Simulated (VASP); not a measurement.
# InPd: density of states, LDA and LDA with spin–orbit coupling

InPd (space group Pm3̄m, No. 221), with a = 3.272 Å. The same cell was run in VASP with LDA and LDA with spin–orbit coupling. Each set counts from its own Fermi level. Curves are smoothed (Gaussian, σ = 0.1 eV). Projections count the spheres around the atoms, so they don't add up to the total.

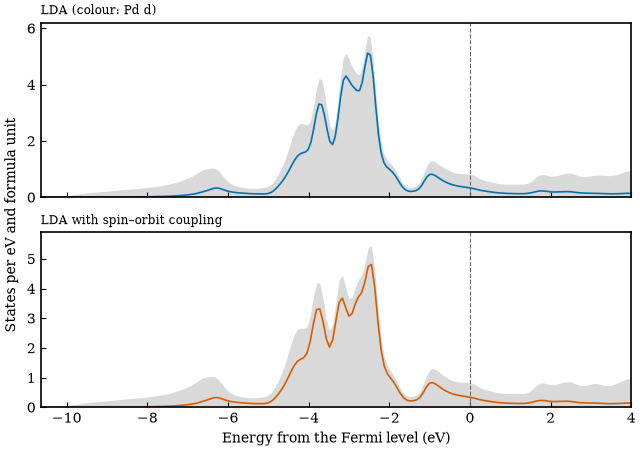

Means are taken over the group of filled bands that holds most of a shell.

| level | states at the Fermi level (per eV and formula unit) | mean energy of filled Pd d (eV) |
| --- | --- | --- |
| LDA | 0.84 | −3.06 |
| LDA with spin–orbit coupling | 0.85 | −3.07 |

The mean energies in the table differ by less than 0.1 eV. A mean energy doesn't show how spin–orbit coupling splits a shell; the curves do.

Unless a measurement is named, the values are calculated.

Run times and hardware (VASP, SCF and DOS, InPd, 2 atoms, k-mesh 10×10×10, cutoff 400 eV), all on 2 MPI ranks of Intel Xeon 6975P-C (Granite Rapids), shared host:

| level | wall time |
| --- | --- |
| LDA | 9.4 s |
| LDA, spin-orbit | 25 s |
